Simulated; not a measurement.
Geometry relaxation, with input and output: SiH$_{4}$SO$_{2}$

- system: SiH$_{4}$SO$_{2}$, SMILES [SiH4].O=S=O
- method: RKS PBE-D4/def2-SVP

Figures and captions count atoms from 1; the log counts them from 0 in places.

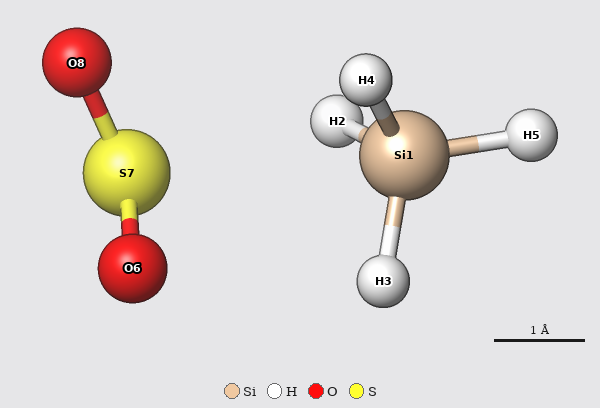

Fig. 1: The input geometry (ball-and-stick view, seen at a tilt; atoms are numbered from 1 in the order of the input). Bond lengths as drawn: H–Si 1.46 to 1.48 Å and O–S 1.44 Å.

### Summary

```json
{"quantity": "outcome", "value": "converged"}
{"quantity": "total energy", "value": "−22848.5181 eV"}
{"quantity": "mean-field energy", "value": "−22848.3784 eV"}
{"quantity": "dispersion energy", "value": "−0.1398 eV"}
{"quantity": "SCF solution under orbital rotations", "value": "stable"}
{"quantity": "largest force (length of the vector) at the end", "value": "0.007 eV/Å"}
{"quantity": "dipole moment", "value": "2.24 D"}
{"quantity": "hardware", "value": "4 threads of Arm Neoverse V1, 23 GiB of memory available, shared host"}
{"quantity": "wall time", "value": "13 s (CPU time 43 s)"}
{"quantity": "peak memory", "value": "0.13 GiB"}
```

### The input
```yaml
crystal:
  periodic: [false, false, false]
  atoms:
    - {symbol: Si, position_ang: [-0.028200, -0.004200, -1.283100]}
    - {symbol: H, position_ang: [-0.627500, 0.833400, -0.214200]}
    - {symbol: H, position_ang: [-0.431800, -1.386100, -1.064600]}
    - {symbol: H, position_ang: [1.420300, 0.154800, -1.248500]}
    - {symbol: H, position_ang: [-0.547500, 0.469600, -2.565400]}
    - {symbol: O, position_ang: [-0.149000, -1.209400, 1.819000]}
    - {symbol: S, position_ang: [-0.394500, 0.174400, 2.115800]}
    - {symbol: O, position_ang: [0.758300, 0.967400, 2.441200]}
basis:
  gaussian: {orbitals: def2-SVP}
hamiltonian: {xc: pbe, dispersion: d4}
relax: {f_tol: 0.03, max_steps: 250}
```

Run as:
```bash
dft run in.yaml --threads 4 --pin off --events-out ev --progress --plain --max-ram 9574MiB
```

### Output
```
Functional definition: PBE
  name "PBE"
  cite "Perdew, Burke & Ernzerhof, Phys. Rev. Lett. 77, 3865 (1996) doi:10.1103/PhysRevLett.77.3865"
  parent pbe
  parameter kappa = 0.804
  parameter beta = 0.06672455060314922
  exchange = pbe_x(kappa = kappa, mu = beta*pi^2/3)
  correlation = pbe_c(beta = beta)
919 factors; their error is unknown
mean field evaluation 1: about -22837.7536 eV, gradient 7.4e1 eV
mean field evaluation 2: about -22791.2568 eV, gradient 1.7e2 eV
mean field evaluation 4: about -22847.0116 eV, gradient 2.4e1 eV
mean field evaluation 8: about -22848.1010 eV, gradient 1.8e-1 eV
mean field evaluation 16: about -22848.0395 eV, gradient 5.1e-5 eV
mean field -22848.03947740 eV, -839.6499638371 hartree, gradient 5.1e-5 eV, S^2 0.000000; 0 other end points of the search recorded, 0 dependent functions left out
the calculation of the forces begins
reference -22848.03950468 eV, -839.6499648396 hartree; 25, 25 occupied and 59, 59 virtual orbitals, 919 factors
relax step   1: F+E_penalty+E_count = -22848.19078337 eV  Δ(F+E_penalty+E_count) = +0.000e0 eV  max|allowed force component| = 3.126e0 eV/Å  Δτ_max = 0.0000 Å  (25 SCF iters, accepted)
these checks for a lower state are left out or cut short: starts, cluster_reference, orbital_swaps, neighbouring_geometries, increment
919 factors; their error is unknown
mean field -22848.26300820 eV, -839.6581784425 hartree, gradient 1.7e-5 eV, S^2 0.000000; 0 other end points of the search recorded, 0 dependent functions left out
[... from here on the field's lines of each further geometry are left out, up to the last ...]
relax step   2: F+E_penalty+E_count = -22848.40740253 eV  Δ(F+E_penalty+E_count) = -2.166e-1 eV  max|allowed force component| = 1.024e0 eV/Å  Δτ_max = 0.1960 Å  (34 SCF iters, accepted)
relax step   3: F+E_penalty+E_count = -22848.44426020 eV  Δ(F+E_penalty+E_count) = -3.686e-2 eV  max|allowed force component| = 8.208e-1 eV/Å  Δτ_max = 0.1922 Å  (34 SCF iters, accepted)
relax step   4: F+E_penalty+E_count = -22848.43866559 eV  Δ(F+E_penalty+E_count) = +5.595e-3 eV  max|allowed force component| = 1.311e0 eV/Å  Δτ_max = 0.1937 Å  (35 SCF iters, rejected (line search))
relax step   5: F+E_penalty+E_count = -22848.46506988 eV  Δ(F+E_penalty+E_count) = -2.081e-2 eV  max|allowed force component| = 3.351e-1 eV/Å  Δτ_max = 0.0969 Å  (30 SCF iters, accepted)
relax step   6: F+E_penalty+E_count = -22848.46861814 eV  Δ(F+E_penalty+E_count) = -3.548e-3 eV  max|allowed force component| = 5.862e-1 eV/Å  Δτ_max = 0.0976 Å  (35 SCF iters, accepted)
relax step   7: F+E_penalty+E_count = -22848.48681347 eV  Δ(F+E_penalty+E_count) = -1.820e-2 eV  max|allowed force component| = 2.270e-1 eV/Å  Δτ_max = 0.1500 Å  (35 SCF iters, accepted)
relax step   8: F+E_penalty+E_count = -22848.49359452 eV  Δ(F+E_penalty+E_count) = -6.781e-3 eV  max|allowed force component| = 4.627e-1 eV/Å  Δτ_max = 0.0851 Å  (34 SCF iters, accepted)
relax step   9: F+E_penalty+E_count = -22848.50251356 eV  Δ(F+E_penalty+E_count) = -8.919e-3 eV  max|allowed force component| = 2.530e-1 eV/Å  Δτ_max = 0.1056 Å  (30 SCF iters, accepted)
relax step  10: F+E_penalty+E_count = -22848.50768626 eV  Δ(F+E_penalty+E_count) = -5.173e-3 eV  max|allowed force component| = 4.692e-1 eV/Å  Δτ_max = 0.1129 Å  (34 SCF iters, accepted)
relax step  11: F+E_penalty+E_count = -22848.51599925 eV  Δ(F+E_penalty+E_count) = -8.313e-3 eV  max|allowed force component| = 3.400e-2 eV/Å  Δτ_max = 0.0993 Å  (35 SCF iters, accepted)
relax step  12: F+E_penalty+E_count = -22848.51741442 eV  Δ(F+E_penalty+E_count) = -1.415e-3 eV  max|allowed force component| = 1.491e-2 eV/Å  Δτ_max = 0.0557 Å  (28 SCF iters, accepted)
relax step  13: F+E_penalty+E_count = -22848.51069391 eV  Δ(F+E_penalty+E_count) = +6.721e-3 eV  max|allowed force component| = 7.203e-1 eV/Å  Δτ_max = 0.1263 Å  (35 SCF iters, rejected (line search))
relax step  14: F+E_penalty+E_count = -22848.51779858 eV  Δ(F+E_penalty+E_count) = -3.842e-4 eV  max|allowed force component| = 6.176e-2 eV/Å  Δτ_max = 0.0617 Å  (28 SCF iters, accepted)
relax step  15: F+E_penalty+E_count = -22848.51252104 eV  Δ(F+E_penalty+E_count) = +5.278e-3 eV  max|allowed force component| = 6.015e-1 eV/Å  Δτ_max = 0.0953 Å  (35 SCF iters, rejected (line search))
the calculation of the forces begins
reference -22848.37835117 eV, -839.6624172184 hartree; 25, 25 occupied and 59, 59 virtual orbitals, 919 factors
relax step  16: F+E_penalty+E_count = -22848.51807624 eV  Δ(F+E_penalty+E_count) = -2.777e-4 eV  max|allowed force component| = 6.314e-3 eV/Å  Δτ_max = 0.0253 Å  (30 SCF iters, accepted)
```

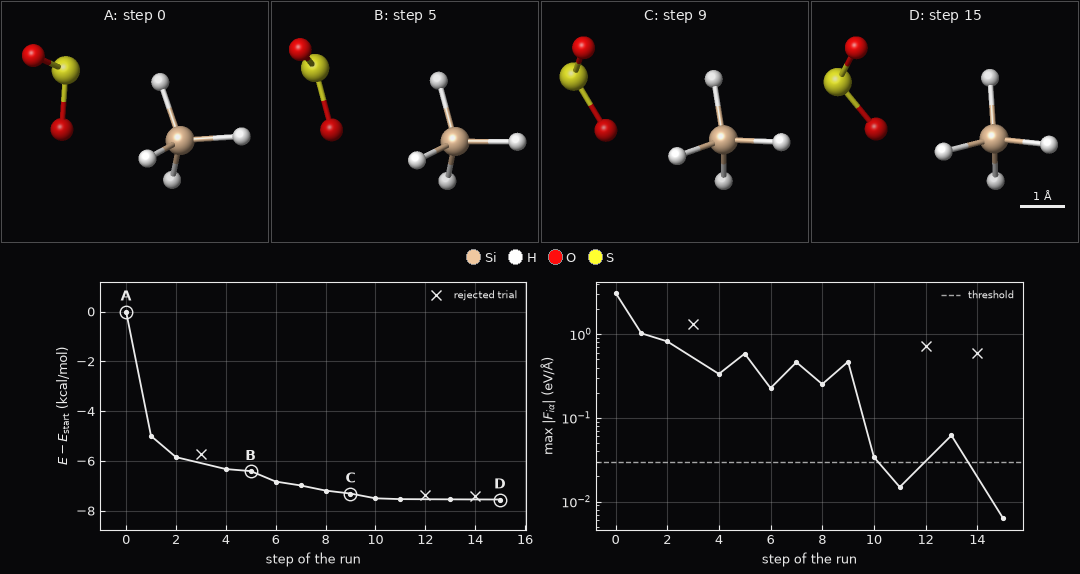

Fig. 2: Frames of the relaxation (ball-and-stick view, seen at a tilt) above the curves, on which the letters mark them (the first geometry is step 0 here and step 1 in the log).

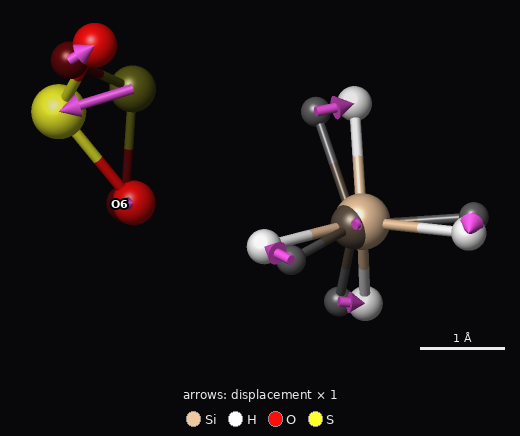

Fig. 3: Start (faint) and end (solid) with the displacements as pink arrows, at true length (ball-and-stick view, seen at a tilt). The two geometries are laid on each other by the best rigid fit. Over 15 geometry steps the energy falls by 7.55 kcal/mol. The largest force component goes from 3.1 to 0.0063 eV/Å. The line search rejected the trial steps at points 3, 12, 14 (counted from 0) and went back. The atom that moves furthest after the best rigid fit is S7 (0.93 Å). Largest moves by element: S 0.93 Å, H 0.50 Å, O 0.37 Å, Si 0.12 Å. Among the contacts that change: O6–S7 1.436 → 1.485 Å, Si1–H3 1.456 → 1.501 Å, Si1–H5 1.462 → 1.506 Å, Si1–H2 1.484 → 1.501 Å. Among the angles that change: O6–S7–O8 116.2° → 118.6°. (Atoms are counted from 1 in the order of the input.)

```
919 factors; their error is unknown
mean field -22848.37832190 eV, -839.6624161428 hartree, gradient 2.0e-5 eV, S^2 0.000000; 1 other end points of the search recorded, 0 dependent functions left out
the calculation of the forces begins
reference -22848.37835117 eV, -839.6624172184 hartree; 25, 25 occupied and 59, 59 virtual orbitals, 919 factors
Total energy: -22848.51810551 eV, -839.6675530956 hartree
Atom 0 at    -0.131990     0.008326    -1.318390 Å, force    -0.003369     0.001275    -0.002058 eV/Å
Atom 1 at    -1.019159     0.905080    -0.504727 Å, force    -0.000209     0.000463     0.000126 eV/Å
Atom 2 at    -0.664814    -1.395084    -1.307722 Å, force     0.002230     0.000475    -0.001346 eV/Å
Atom 3 at     1.269011     0.036087    -0.780159 Å, force     0.001571    -0.000788     0.001428 eV/Å
Atom 4 at    -0.113024     0.508410    -2.738701 Å, force    -0.000294    -0.001000     0.000509 eV/Å
Atom 5 at    -0.190081    -1.150307     1.718412 Å, force    -0.000505     0.001838     0.000240 eV/Å
Atom 6 at     0.230033    -0.128141     2.710155 Å, force     0.002259     0.004052     0.001798 eV/Å
Atom 7 at     0.620123     1.215529     2.221331 Å, force    -0.001682    -0.006314    -0.000697 eV/Å
Dipole moment:     0.015059    -0.086031     0.458208 e Å
```

### Trajectory as extended XYZ (Å, eV, eV/Å), 13 of the 16 frames kept, from step=1 to step=16
```
8
Properties=species:S:1:pos:R:3:forces:R:3 step=1 energy=-22848.19078
Si   -0.0282   -0.0042   -1.2831   -0.2510   0.2116  -0.0576
H    -0.6275    0.8334   -0.2142   -0.1548   0.3001   0.2047
H    -0.4318   -1.3861   -1.0646   -0.1906  -0.7892   0.1249
H     1.4203    0.1548   -1.2485    0.8211   0.0546   0.0853
H    -0.5475    0.4696   -2.5654   -0.2486   0.2574  -0.6943
O    -0.1490   -1.2094    1.8190    0.2374  -3.1262  -0.6771
S    -0.3945    0.1744    2.1158   -2.4432   1.1301   0.2725
O     0.7583    0.9674    2.4412    2.2298   1.9616   0.7417
8
Properties=species:S:1:pos:R:3:forces:R:3 step=2 energy=-22848.40740
Si   -0.0359   -0.0015   -1.3411   -0.0810   0.1377   0.1640
H    -0.6348    0.8604   -0.2672   -0.0687   0.0897   0.0158
H    -0.4412   -1.4090   -1.0947   -0.0733  -0.2484  -0.0152
H     1.4422    0.1465   -1.2620    0.2416  -0.0035  -0.0250
H    -0.5499    0.4830   -2.6503   -0.0469   0.0476  -0.2659
O    -0.1426   -1.2233    1.8433   -0.1757  -1.0245  -0.2728
S    -0.4103    0.1434    2.3087   -0.2547   0.2044   0.1719
O     0.7726    1.0004    2.4635    0.4588   0.7970   0.2272
8
Properties=species:S:1:pos:R:3:forces:R:3 step=3 energy=-22848.44426
Si   -0.0421    0.0095   -1.3764   -0.0165   0.0540   0.0697
H    -0.6574    0.8945   -0.3235    0.0026  -0.0099  -0.0422
H    -0.4616   -1.4097   -1.1456   -0.0240  -0.0352  -0.0050
H     1.4505    0.1315   -1.2979    0.0235  -0.0067   0.0039
H    -0.5227    0.4745   -2.7194    0.0016   0.0033  -0.0576
O    -0.1352   -1.2323    1.8850   -0.3536  -0.1151   0.0633
S    -0.3942    0.0971    2.4946    0.8208   0.0200  -0.2051
O     0.7628    1.0348    2.4834   -0.4544   0.0896   0.1731
8
Properties=species:S:1:pos:R:3:forces:R:3 step=5 energy=-22848.46507
Si   -0.0570    0.0083   -1.3871    0.0012  -0.0120  -0.0714
H    -0.7062    0.9095   -0.3736   -0.0056   0.0108   0.0170
H    -0.4897   -1.4101   -1.1609   -0.0135   0.0051   0.0083
H     1.4355    0.1229   -1.2710   -0.0060  -0.0032   0.0272
H    -0.4876    0.4531   -2.7580    0.0144  -0.0027   0.0051
O    -0.1229   -1.2258    1.8494   -0.0268   0.2574   0.1104
S    -0.3474    0.0823    2.5252    0.3351  -0.0051  -0.0666
O     0.7754    1.0597    2.5762   -0.2989  -0.2503  -0.0299
8
Properties=species:S:1:pos:R:3:forces:R:3 step=6 energy=-22848.46862
Si   -0.0603    0.0071   -1.3964    0.0151   0.0049   0.0639
H    -0.7093    0.9118   -0.3846   -0.0187   0.0122  -0.0288
H    -0.5075   -1.4060   -1.1647   -0.0123  -0.0005  -0.0252
H     1.4305    0.1109   -1.2492   -0.0056  -0.0127  -0.0112
H    -0.4682    0.4525   -2.7737    0.0144  -0.0041   0.0008
O    -0.1213   -1.2028    1.8100   -0.1354   0.3978   0.2761
S    -0.3170    0.0439    2.6096    0.5862  -0.0816  -0.3267
O     0.7532    1.0825    2.5491   -0.4436  -0.3160   0.0512
8
Properties=species:S:1:pos:R:3:forces:R:3 step=7 energy=-22848.48681
Si   -0.0703    0.0186   -1.3531    0.0008  -0.0325  -0.0289
H    -0.7736    0.9483   -0.4049   -0.0012   0.0061   0.0147
H    -0.5469   -1.3885   -1.1420   -0.0196   0.0092  -0.0136
H     1.4128    0.0965   -1.1352   -0.0062   0.0111   0.0126
H    -0.3956    0.4473   -2.7587    0.0226  -0.0021   0.0039
O    -0.1140   -1.2166    1.7616   -0.0310   0.0820   0.0468
S    -0.2310   -0.0140    2.6270    0.2270   0.0945  -0.0651
O     0.7187    1.1084    2.4055   -0.1924  -0.1684   0.0296
8
Properties=species:S:1:pos:R:3:forces:R:3 step=9 energy=-22848.50251
Si   -0.0950    0.0031   -1.3264    0.0044  -0.0083   0.0245
H    -0.8682    0.9072   -0.4079   -0.0092   0.0068  -0.0191
H    -0.6014   -1.4036   -1.2078   -0.0220  -0.0051  -0.0290
H     1.3632    0.0551   -0.9754    0.0016   0.0108  -0.0124
H    -0.2908    0.4824   -2.7403    0.0202  -0.0013   0.0057
O    -0.1190   -1.1580    1.6682    0.0170  -0.0858  -0.1253
S    -0.0869   -0.0498    2.6515   -0.0961  -0.0438   0.2530
O     0.6982    1.1636    2.3384    0.0842   0.1268  -0.0973
8
Properties=species:S:1:pos:R:3:forces:R:3 step=10 energy=-22848.50769
Si   -0.1018   -0.0014   -1.3238   -0.0107   0.0175   0.0268
H    -0.8947    0.8884   -0.4092   -0.0061  -0.0015  -0.0160
H    -0.6319   -1.4030   -1.2732   -0.0141  -0.0213  -0.0006
H     1.3461    0.0218   -0.9324    0.0131  -0.0015   0.0082
H    -0.2399    0.5181   -2.7282    0.0099   0.0119  -0.0308
O    -0.1373   -1.1559    1.6990    0.0045  -0.1315  -0.2145
S     0.0176   -0.0676    2.6904   -0.2388  -0.3426   0.4692
O     0.6420    1.1996    2.2777    0.2422   0.4689  -0.2423
8
Properties=species:S:1:pos:R:3:forces:R:3 step=11 energy=-22848.51600
Si   -0.1121    0.0026   -1.3182    0.0044   0.0046  -0.0116
H    -0.9347    0.8968   -0.4369   -0.0089   0.0062  -0.0053
H    -0.6520   -1.3975   -1.2857   -0.0013   0.0013  -0.0045
H     1.3225    0.0173   -0.8756   -0.0069  -0.0027   0.0063
H    -0.1893    0.5201   -2.7308    0.0047  -0.0055   0.0061
O    -0.1565   -1.1575    1.7034   -0.0014  -0.0098  -0.0034
S     0.1106   -0.0975    2.7080    0.0235   0.0340   0.0030
O     0.6116    1.2156    2.2360   -0.0140  -0.0280   0.0093
8
Properties=species:S:1:pos:R:3:forces:R:3 step=12 energy=-22848.51741
Si   -0.1206    0.0068   -1.3207   -0.0017  -0.0038  -0.0005
H    -0.9704    0.9034   -0.4679   -0.0040   0.0033  -0.0025
H    -0.6606   -1.3936   -1.2981   -0.0006   0.0004  -0.0017
H     1.2998    0.0226   -0.8352   -0.0016   0.0004   0.0035
H    -0.1551    0.5160   -2.7374    0.0038   0.0001   0.0001
O    -0.1665   -1.1610    1.7195   -0.0008   0.0000  -0.0078
S     0.1645   -0.1102    2.7149    0.0062  -0.0014   0.0149
O     0.6090    1.2159    2.2250   -0.0012   0.0010  -0.0060
8
Properties=species:S:1:pos:R:3:forces:R:3 step=13 energy=-22848.51069 accepted=F
Si   -0.1371    0.0087   -1.3150    0.0114   0.0517   0.0108
H    -1.0391    0.9086   -0.5164    0.0298  -0.0282  -0.0312
H    -0.6738   -1.3937   -1.3141    0.0107   0.0059  -0.0036
H     1.2565    0.0358   -0.7495   -0.0451  -0.0085  -0.0173
H    -0.0857    0.5103   -2.7368   -0.0080  -0.0198   0.0407
O    -0.2078   -1.1506    1.7222    0.1900   0.3160   0.4724
S     0.2867   -0.1415    2.7106   -0.1381   0.0248  -0.7203
O     0.6005    1.2223    2.1993   -0.0508  -0.3418   0.2485
8
Properties=species:S:1:pos:R:3:forces:R:3 step=15 energy=-22848.51252 accepted=F
Si   -0.1334    0.0089   -1.3185   -0.0336   0.0414   0.0169
H    -1.0351    0.9061   -0.5178    0.0301  -0.0189  -0.0246
H    -0.6702   -1.3932   -1.3153    0.0138  -0.0031  -0.0026
H     1.2604    0.0359   -0.7564   -0.0243  -0.0048  -0.0126
H    -0.0924    0.5089   -2.7400    0.0085  -0.0126   0.0253
O    -0.2222   -1.1439    1.7275    0.1765   0.2518   0.3953
S     0.3000   -0.1467    2.7106   -0.1459   0.0165  -0.6015
O     0.5930    1.2240    2.2102   -0.0252  -0.2704   0.2038
8
Properties=species:S:1:pos:R:3:forces:R:3 step=16 energy=-22848.51808
Si   -0.1320    0.0083   -1.3184   -0.0034   0.0013  -0.0021
H    -1.0192    0.9051   -0.5047   -0.0002   0.0005   0.0001
H    -0.6648   -1.3951   -1.3077    0.0022   0.0005  -0.0013
H     1.2690    0.0361   -0.7802    0.0016  -0.0008   0.0014
H    -0.1130    0.5084   -2.7387   -0.0003  -0.0010   0.0005
O    -0.1901   -1.1503    1.7184   -0.0005   0.0018   0.0002
S     0.2300   -0.1281    2.7102    0.0023   0.0041   0.0018
O     0.6201    1.2155    2.2213   -0.0017  -0.0063  -0.0007
```

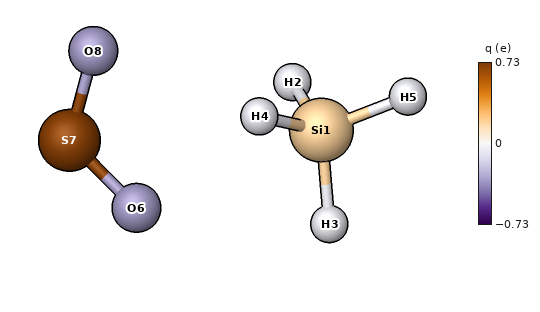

Fig. 4: Mulliken charges, as the colour of each atom (ball-and-stick view, seen at a tilt; atoms are numbered from 1 in the order of the input; Mulliken charges depend strongly on the basis). By element: Si +0.19, H −0.06 to −0.05, O −0.33 and S +0.69 e.
